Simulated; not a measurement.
# MgO: phonon dispersion

Periclase (MgO), cubic, space group Fm3̄m (No. 225); a = 4.215 Å. Frequencies computed with PBEsol from force constants that density-functional perturbation theory gave on 4 × 4 × 4 wavevectors (a plane-wave cutoff of 420 eV and 8 × 8 × 8 k-points), at the computed lattice constants. The density of states is smoothed a little.

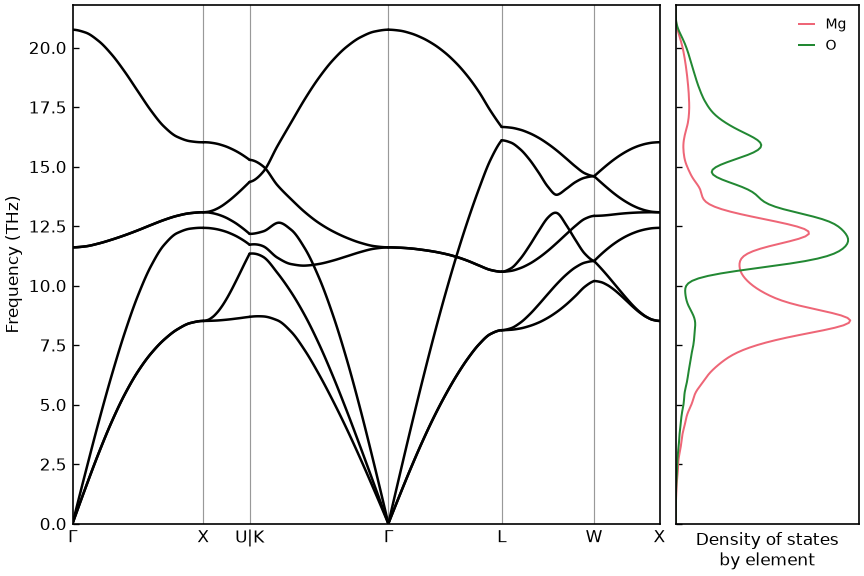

The highest frequency on these lines is 20.75 THz, at Γ. In the lowest 30 % of the frequency range Mg has 67 % of the density of states, in the highest quarter O has 77 %. The slopes of the acoustic branches next to Γ give speeds of sound towards X of 6.4 km/s for the two transverse waves and 9.1 km/s for the longitudinal one. At 300 K the thermal energy kT corresponds to 6.25 THz; the harmonic heat capacity then reaches 75 % of the classical 3R per mole of atoms. The zero-point energy comes to 72 meV per atom. Close to Γ the long-range electric field of the longitudinal optical vibrations matters: towards X the highest mode starts at 20.75 THz, while without that field no zone-centre mode would lie above 11.61 THz.

Run time: 9.5 s on 4 threads of AMD EPYC 9R45 (Zen 5), shared host (DFPT phonons, PBEsol, MgO, 2 atoms, k-mesh 8×8×8, cutoff 420 eV, q-mesh 4×4×4).
